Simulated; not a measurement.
# The band structure of ZrO₂

ZrO₂ in the tetragonal space group I4₁/amd, with a = 3.998 Å and c = 10.654 Å. These bands were taken from an r²SCAN calculation by the program (a plane-wave cutoff of 600 eV and 8 × 8 × 8 k-points). Dots are the computed points. Zero is the top of the valence band.

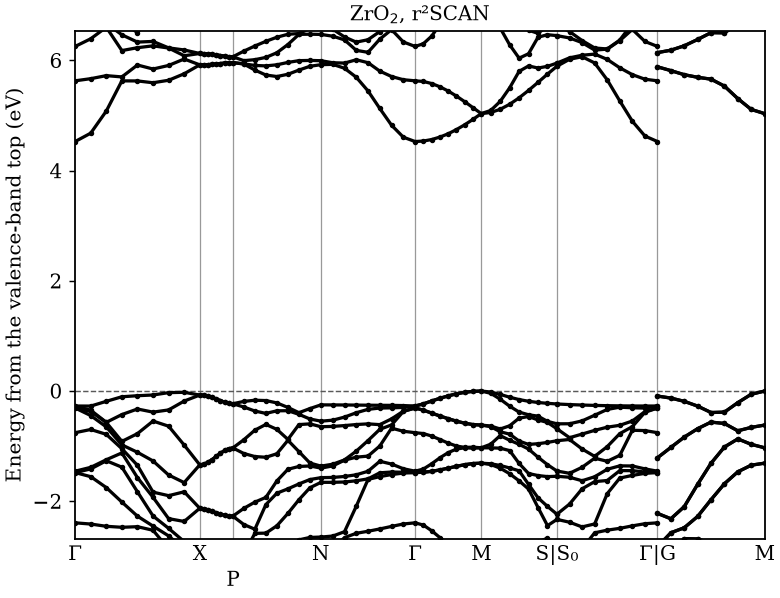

## Exercises

1. Where on the path does the valence band peak?
2. Where does the lowest empty state lie?
3. Is the gap on this path direct, and how large is it?

## Answers

1. At M.
2. At Γ.
3. Indirect, 4.53 eV; the smallest vertical gap is 4.74 eV.

ZrO₂ normally takes another structure (P2₁/c).

Run time: 16 s on 4 threads of Intel Xeon Platinum 8259CL at 2.50GHz (Skylake/Cascade Lake), shared host (SCF, dense-mesh levels and bands, from a saved state, r2SCAN, ZrO2, 6 atoms, k-mesh 8×8×8, cutoff 600 eV, dense mesh 12×12×12). The earlier runs whose files it reads are not counted.
